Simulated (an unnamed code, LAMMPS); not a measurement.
# A ladder of settings on ionic liquid Pyr13+ triflate with water at 450 K (143 atoms)

Aim: see how far forces, energy, pressure and gap of ionic liquid Pyr13+ triflate with water at 450 K (143 atoms) move when the settings change, and what each change costs. A setting counts as converged where the r.m.s. difference of forces stays under 1 % of the r.m.s. force.

Calculated with the unnamed code; Kohn-Sham DFT, PBE+D3(BJ), PAW (set soft_2), plane waves.

### 1. Set-up

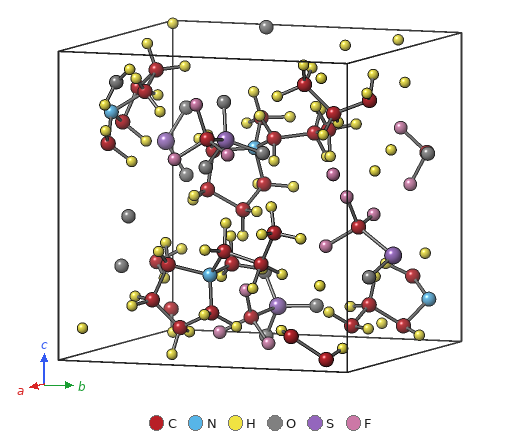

Start, viewed slightly off an axis; carbon red, nitrogen blue, hydrogen yellow, oxygen grey, sulfur purple, fluorine pink. Bonds to atoms that aren't drawn are left out. Some periodic images of atoms are drawn too.

The cell holds 143 atoms: 36 C, 4 N, 74 H, 13 O, 4 S and 12 F. Its edges and angles: a = 11.389 Å, b = 11.389 Å, c = 11.389 Å, α = 90.0°, β = 90.0°, γ = 90.0°. 4 Pyr13+, 4 triflate, 1 H2O placed at random, at 1.27 g/cm³; overlaps pushed apart, then 10 ps at 700 K with MMFF94 bonds, angles, torsions, charges and radii (Halgren, J. Comput. Chem. 17, 490 (1996)) in harmonic and 12-6 forms; SPC/E water (Berendsen, Grigera and Straatsma, J. Phys. Chem. 91, 6269 (1987)); charges of ions scaled by 0.8. Snapshot after 30 ps at 450 K and fixed volume.

Before any run, some limits are plain. The network of contacts between molecules at the start is that of the classical potential that made the cell, and needn't be the one that DFT or experiment would give. The density was typed from a rule of thumb and may lie off the real one at this temperature. The Brillouin zone is sampled at Γ only, in a cell whose shortest periodic width is 11 Å.

### 2. Making the structure

A classical potential makes the cell, at a small fraction of what the same run would cost in DFT.

This step: classical MD, MMFF94 bonds, angles, torsions, charges and radii (Halgren, J. Comput. Chem. 17, 490 (1996)) in harmonic and 12-6 forms; SPC/E water (Berendsen, Grigera and Straatsma, J. Phys. Chem. 91, 6269 (1987)); charges of ions scaled by 0.8 (LAMMPS 22 Jul 2025 - Update 4).

in.lmp

```
# ionic liquid Pyr13+ triflate with water
units real
atom_style full
boundary p p p
bond_style harmonic
angle_style harmonic
dihedral_style opls
improper_style harmonic
special_bonds lj 0 0 0.5 coul 0 0 0.75
read_data data.lmp
neigh_modify delay 0 every 1 check yes one 4000
comm_modify cutoff 12.0
timestep 0.5
thermo_style custom step time temp pe press density
thermo_modify norm yes
# push overlapping molecules apart
pair_style soft 2.6
pair_coeff * * 0.0
variable a equal ramp(1,60)
fix ad all adapt 1 pair soft a * * v_a
velocity all create 700 63644 mom yes dist gaussian
fix lim all nve/limit 0.03
fix lan all langevin 700 700 50 63645 zero yes
thermo 1000
run 3000 post no
unfix ad
pair_style lj/cut/coul/long 9.0
pair_modify mix arithmetic tail yes
pair_coeff 1 1 0.0678 3.3680   # C
pair_coeff 2 2 0.0721 3.3270   # N
pair_coeff 3 3 0.0216 2.5400   # H
pair_coeff 4 4 0.0763 3.0960   # O
pair_coeff 5 5 0.2681 3.4180   # S
pair_coeff 6 6 0.0801 2.5590   # F
# [... 21 lines left out ...]
compute msd all msd com yes
thermo 7500
fix md all nvt temp 450 450 100
run 30000 post no
print "== T450: mean square displacement over the hold $(c_msd[4]:%.2f) A^2"
unfix md
uncompute msd
write_dump all custom T450.dump id type xs ys zs modify sort id
```

On the command line:

```sh
lmp -in in.lmp -log none -nocite
```

Numbers of over 12 decimals in the logs are rounded to 6 here.

The log of the run:

```text
LAMMPS (22 Jul 2025 - Update 4)
Reading data file ...
  orthogonal box = (0 0 0) to (11.38923 11.38923 11.38923)
  143 atoms
  orthogonal box = (0 0 0) to (11.38923 11.38923 11.38923)
  138 bonds
  265 angles
  360 dihedrals
WARNING: Bond/angle/dihedral extent > half of periodic box length
   Step          Time           Temp          PotEng         Press         Density
         0   0              700            0.64439468    -21844.985      1.2669986
      1000   500            557.60784      2.5667745      21078.183      1.2669986
      2000   1000           590.3219       2.9820317      15856.446      1.2669986
[... 47 lines left out ...]
WARNING: Bond/angle/dihedral extent > half of periodic box length
   Step          Time           Temp          PotEng         Press         Density
[... 2 lines left out ...]
     30000   29000          371.40787      2.5729042      701.5248       1.2669986
     37500   36500          436.9584       2.5390874      146.05007      1.2669986
     45000   44000          512.47062      2.7796955     -4886.2793      1.2669986
     47000   46000          417.6607       2.6992888      15294.676      1.2669986
WARNING: Bond/angle/dihedral extent > half of periodic box length
== T450: mean square displacement over the hold 12.02 A^2
```

The input also reads data.lmp (atoms, bonds and types; not printed here).

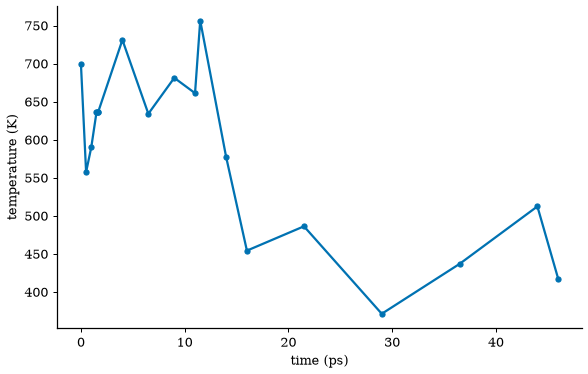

Temperature, plotted against time.

### 3. Plane-wave single point

The first run fixes the reference, at a cutoff of 420 eV.

input.yaml

```yaml
crystal:
  lattice:
    - [11.38923, 0.0, 0.0]
    - [0.0, 11.38923, 0.0]
    - [0.0, 0.0, 11.38923]
  atoms:
    - { symbol: C, position: [0.69, 0.72913, 0.89039] }
    - { symbol: C, position: [0.66266, 0.8195, 0.79687] }
    - { symbol: C, position: [0.6587, 0.94201, 0.8444] }
    - { symbol: "N", position: [0.62002, 0.0329, 0.76682] }
    - { symbol: C, position: [0.70782, 0.05629, 0.67457] }
    - { symbol: C, position: [0.61153, 0.14603, 0.83708] }
    - { symbol: C, position: [0.49422, 0.13823, 0.89487] }
    - { symbol: C, position: [0.42344, 0.04704, 0.82742] }
    - { symbol: C, position: [0.49639, 0.02301, 0.72204] }
    - { symbol: H, position: [0.75231, 0.75055, 0.96013] }
    - { symbol: H, position: [0.70241, 0.64012, 0.85016] }
    - { symbol: H, position: [0.60892, 0.72259, 0.93635] }
    - { symbol: H, position: [0.73519, 0.81172, 0.73569] }
    - { symbol: H, position: [0.57166, 0.7993, 0.75807] }
    - { symbol: H, position: [0.73924, 0.96538, 0.87618] }
    - { symbol: H, position: [0.59921, 0.93159, 0.92175] }
    - { symbol: H, position: [0.78129, 0.07698, 0.72375] }
    - { symbol: H, position: [0.67585, 0.12542, 0.61602] }
    - { symbol: H, position: [0.70643, 0.97977, 0.62222] }
    - { symbol: H, position: [0.63174, 0.20588, 0.77616] }
    - { symbol: H, position: [0.68878, 0.1456, 0.88722] }
    - { symbol: H, position: [0.49629, 0.1084, 0.97928] }
    - { symbol: H, position: [0.44094, 0.21665, 0.90481] }
    - { symbol: H, position: [0.33897, 0.0823, 0.79603] }
    - { symbol: H, position: [0.40754, 0.96526, 0.87827] }
    - { symbol: H, position: [0.48811, 0.10086, 0.66249] }
    - { symbol: H, position: [0.48124, 0.94661, 0.66648] }
    - { symbol: C, position: [0.82585, 0.67837, 0.42136] }
    - { symbol: C, position: [0.77797, 0.61364, 0.31311] }
    - { symbol: C, position: [0.76807, 0.48199, 0.34814] }
    - { symbol: "N", position: [0.70142, 0.40642, 0.26185] }
    - { symbol: C, position: [0.57552, 0.4329, 0.28589] }
    [... 105 atom lines left out ...]
    - { symbol: F, position: [0.56444, 0.82619, 0.51738] }
    - { symbol: F, position: [0.51899, 0.73562, 0.35029] }
    - { symbol: F, position: [0.38874, 0.84978, 0.44451] }
    - { symbol: O, position: [0.91465, 0.1665, 0.89836] }
    - { symbol: H, position: [0.9544, 0.22848, 0.94619] }
    - { symbol: H, position: [0.96456, 0.14663, 0.82891] }
kpoints:
  mp_grid: { grid: [1, 1, 1] }
hamiltonian:
  xc: pbe
  dispersion: d3bj
scf:
  occupations: { method: fixed }
output:
  forces: true
  stress: true
  populations: true
  dos:
    method: { smearing: { sigma: 0.1 } }
    de: 0.1
    projected: { site_lists: { C: [C], F: [F], H: [H], "N": ["N"], O: [O] } }
  eigenvalues: true
  write_density: true
  write_potential: true
  volumetric_format: npy
  elf: true
```

On the command line:

```sh
dft run input.yaml --threads 8 --pin off --max-ram 15872MiB --backend cpu --events-out ev --progress --plain --runs-dir out
```

The log of the run:

```text
Engine: dft, x86_64-unknown-linux-gnu
Pseudopotentials: kind: paw
Pseudopotential: C, paw, valence charge 4, recommended cutoff 420 eV (normal), C.paw
Pseudopotential: N, paw, valence charge 5, recommended cutoff 420 eV (normal), N.paw
Pseudopotential: H, paw, valence charge 1, recommended cutoff 420 eV (normal), H.paw
Pseudopotential: O, paw, valence charge 6, recommended cutoff 420 eV (normal), O.paw
Pseudopotential: S, paw, valence charge 6, recommended cutoff 420 eV (normal), S.paw
Pseudopotential: F, paw, valence charge 7, recommended cutoff 420 eV (normal), F.paw
Functional definition: PBE
  parameter kappa = 0.804
  parameter beta = 0.066725
  exchange = pbe_x(kappa = kappa, mu = beta*pi^2/3)
  correlation = pbe_c(beta = beta)
Crystal: 143 atoms, lattice volume = 1477.349 Å³
Basis set: ecut = 420 eV, 28887 PW (Γ), exchange–correlation on 160×160×160 points (8 copies of the dense FFT grid, shifted against one another)
Bands: 355, of which v1, the nominal top of the filled ones, is band 212 counted from 1 (211 counted from 0)
Symmetry: 1 space group operations
Space group: P1 (ITA 1), of the structure as read, at distance tolerance 1.1e-4 Å
k-points: 1
Non-local potential: C, projectors of the file, l = 0: 2, l = 1: 2, l = 2: 1
Non-local potential: N, projectors of the file, l = 0: 2, l = 1: 2, l = 2: 1
Non-local potential: H, projectors of the file, l = 0: 2, l = 1: 1
Non-local potential: O, projectors of the file, l = 0: 2, l = 1: 2, l = 2: 1
Non-local potential: S, projectors of the file, l = 0: 2, l = 1: 2, l = 2: 2
Non-local potential: F, projectors of the file, l = 0: 2, l = 1: 2, l = 2: 1
PAW form: soft (Blöchl's): semilocal exchange-correlation on the pseudo side does not see the compensation charge
PAW one-centre angular grid: C, 110 points (default); XC on 64 Gauss nodes
PAW one-centre angular grid: N, 110 points (default); XC on 64 Gauss nodes
PAW one-centre angular grid: H, 110 points (default); XC on 64 Gauss nodes
PAW one-centre angular grid: O, 110 points (default); XC on 64 Gauss nodes
PAW one-centre angular grid: S, 110 points (default); XC on 64 Gauss nodes
PAW one-centre angular grid: F, 110 points (default); XC on 64 Gauss nodes
Initial density: superposition of atomic densities (neutral atoms: chi_scale 0, normalization atom), corrected by the library's trained network
Initial wavefunctions: pseudopotential atomic-orbital guess
Functional: x = pbe(κ = 0.804, μ = 0.219515), c = pbe(β = 0.066725)
SCF iter   1: F=—  HF=-32430.672630 eV  |F-HF|=—  |Δ(HF+E_count)|=         —  Δρ=5.10e-3  dr2=5.12e-1  ethr=1.77e-3  ⟨swp⟩=5.0  Hψ=1321  notcnv=0  defer=137
preconditioner: auto → Resta (q_TF=auto, 2.216 Å⁻¹)  ε∞=2.5  [insulator: Δε(μ)=4.738 eV  Ē_g=15.836 eV  n_scr=256 (ndim 8)  ℏωp=19.2 eV  f_vac=0.258  ε∞_Penn≈2.5]
SCF iter   2: F=—  HF=-32430.528003 eV  |F-HF|=—  |Δ(HF+E_count)|=   1.45e-1  Δρ=2.53e-3  dr2=1.05e-1  ethr=1.21e-4  ⟨swp⟩=2.0  Hψ=452  notcnv=0  defer=141
SCF iter   3: F=—  HF=-32430.527798 eV  |F-HF|=—  |Δ(HF+E_count)|=   2.05e-4  Δρ=1.32e-3  dr2=2.94e-2  ethr=2.48e-5  ⟨swp⟩=3.0  Hψ=421  notcnv=0  defer=141
SCF iter   4: F=—  HF=-32430.523851 eV  |F-HF|=—  |Δ(HF+E_count)|=   3.95e-3  Δρ=5.02e-4  dr2=4.30e-3  ethr=6.93e-6  ⟨swp⟩=2.0  Hψ=422  notcnv=0  defer=141
SCF iter   5: F=—  HF=-32430.523346 eV  |F-HF|=—  |Δ(HF+E_count)|=   5.05e-4  Δρ=2.09e-4  dr2=7.28e-4  ethr=1.01e-6  ⟨swp⟩=2.0  Hψ=420  notcnv=0  defer=141
SCF iter   6: F=—  HF=-32430.523249 eV  |F-HF|=—  |Δ(HF+E_count)|=   9.68e-5  Δρ=9.92e-5  dr2=1.36e-4  ethr=1.72e-7  ⟨swp⟩=2.0  Hψ=431  notcnv=0  defer=141
SCF iter   7: F=—  HF=-32430.523205 eV  |F-HF|=—  |Δ(HF+E_count)|=   4.39e-5  Δρ=3.08e-5  dr2=1.38e-5  ethr=3.21e-8  ⟨swp⟩=2.0  Hψ=432  notcnv=0  defer=136
SCF iter   8: F=—  HF=-32430.523123 eV  |F-HF|=—  |Δ(HF+E_count)|=   8.21e-5  Δρ=1.30e-5  dr2=2.22e-6  ethr=3.25e-9  ⟨swp⟩=2.0  Hψ=553  notcnv=0  defer=137
SCF iter   9: F=—  HF=-32430.523122 eV  |F-HF|=—  |Δ(HF+E_count)|=   4.30e-7  Δρ=6.46e-6  dr2=5.45e-7  ethr=5.24e-10  ⟨swp⟩=2.0  Hψ=432  notcnv=0  defer=137
SCF iter  10: F=-32430.523122 eV  HF=-32430.523122 eV  |F-HF|=3.87e-8  |Δ(HF+E_count)|=   1.41e-7  Δρ=1.72e-6  dr2=4.98e-8  ethr=2.36e-11  ⟨swp⟩=22.0  Hψ=3461  notcnv=0
SCF 1 converged in 10 iterations: F = -32430.523122 eV  dr2 = 4.98e-8
  greatest PAW one-centre occupation: 0.935 electrons in one spin orbital (limit 2), on the F atom at site 122 (counted from 0), in its partial waves of l = 0
WARN: The input density's exchange-correlation potential varies sharply where the density is thin. Do not read a vacuum level from v_tot or v_xc, or from such a field of the output density. On a cell that repeats whose density bears no net charge and no dipole along the vacuum's axis use v_es (v_loc + v_h of the components); [...]
SCF converged after 10 iterations
Free energy (F): -32430.523122 eV
Harris-Foulkes:  -32430.523122 eV  (|F-HF|=3.87e-8)
Internal energy: -32430.523122 eV  (E = F + TS)
E sigma→0 (E₀):  -32430.523122 eV
Fermi energy:    -0.118129 eV
--- Per-component energies (eV) ---
  E_band       = -3576.759532
  E_kinetic    = 10121.150314
  E_local      = -36574.849216  (includes V_loc(G=0)·N_el)
  E_nonlocal   = 2897.474030
  E_hartree    = 13883.774640
  E_xc         = -4955.729278
  E_vxc        = -6126.329689  (∫ρ·V_xc dr)
  E_paw        = -10998.336844  (= ΣΔE_a)
  E_vpaw       = -1661.704319  (= ΣTr[D̂ρ^β])
  E_aug_tail   = -0.046587  (compensation charges beyond the density's cutoff)
  E_ewald      = -6796.336335
  E_disp       = -7.623846  (pairwise vdW)
  E_smearing   = -0.000000  (= −TS)
  E_closure    = 0.000000  (closes the sum)
  Σ components = -32430.523122   (vs F -32430.523122, Δ=0.00e0)
--- Forces (eV/Å), atoms counted from 1 ---
  atom   1  C     -0.73107612    -0.89449642    -0.08816506
  atom   2  C     -0.28179446    -0.41422573    -1.04768147
  atom   3  C     -2.41128853    -2.70177135     1.26386493
  atom   4  N     -1.00257432     1.63997524    -0.63688936
  atom   5  C     -2.33929277    -0.16726329    -0.97674370
  atom   6  C     -0.71227175    -2.72371178     1.31977941
  atom   7  C     -1.15921069     0.90959997    -1.17907817
  atom   8  C     -1.18737386    -0.67822249    -0.27484137
  atom   9  C      0.28620226     0.83920863    -1.36154082
  atom  10  H      0.56653747     0.13896511    -0.40336539
  atom  11  H      0.25593113     0.86906215     0.41156863
  atom  12  H     -1.07061283    -0.49549414     1.00570442
  atom  13  H     -0.22991544     0.06222229    -0.99186232
  atom  14  H      1.64047254    -0.02430335     0.14613521
[...]
atom 142  H     -0.04238820    -0.53036255    -0.92783008
  atom 143  H     -0.28777352     0.38887996     0.96728143
  max |Σ_I F_I| component: 1.03e-4 eV/Å
--- Stress (GPa, compression-positive) ---
        3.932193       0.018363      -0.621361
        0.018363       3.489669       0.455780
       -0.621361       0.455780       3.589041
  P = ⅓ Tr σ = 3.6703 GPa (36.703 kbar)
--- Band table (eV) ---
  k-point 0: bands = ["-28.2984", "-27.6085", "-27.1747", "-27.1109", [... 339 levels ...], "11.2032", "11.2594", "11.3016", "11.3794", "11.3924", "11.4583", "11.4730", "11.5332", "11.6015", "11.6132", "11.6472", "11.7005"]
--- Löwdin populations: 143 sites ---
  site symbol       q [e]
     0      C      4.4541
     1      C      4.2495
     2      C      4.1970
[...]
142      H      0.6136
  spilling = 0.014451 (of n_electrons = 424.000000)
```

Wall time 4.3 s (8 threads of AMD EPYC 9R45, shared host); peak memory 2 GiB.

Reading the cycles: dr2 is the Hartree energy of the density residual (eV), the measure of convergence; HF is the Harris–Foulkes estimate of the energy, which meets the free energy F at convergence.

The program notes that the exchange-correlation potential is rough where the density is thin.

The run gave:

| Quantity | Value |
| --- | --- |
| free energy | -32430.5231 eV |
| free energy per atom | -226.7869 eV/atom |
| SCF cycles | 10 |
| pressure | 3.67 GPa |
| r.m.s. force component | 1.152 eV/Å |
| longest force | 5.718 eV/Å |
| Fermi energy | -0.1181 eV |
| gap (highest filled to lowest empty level) | 4.686 eV |
| spilling of the projection | 0.01445 |

The r.m.s. force component of 1.2 eV/Å and the pressure of 3.7 GPa set the scale for the differences below.

(Continued in part 2 of 4.)

[Logs are printed without paths, hosts, clocks, repeated set-up lines and the standing remarks that a program may print on its own settings, such as how far it seeks lower states.]

[Hosts, paths, dates, database ids (printed as entryN), source tags and the programs' standing remarks are cut or masked in the printed files.]

[The MMFF94 radii named for the starting cell were scaled by 0.96; in molecules described by MMFF94, hydrogen bound to N, O or S took a small fixed 12-6 site in their place.]
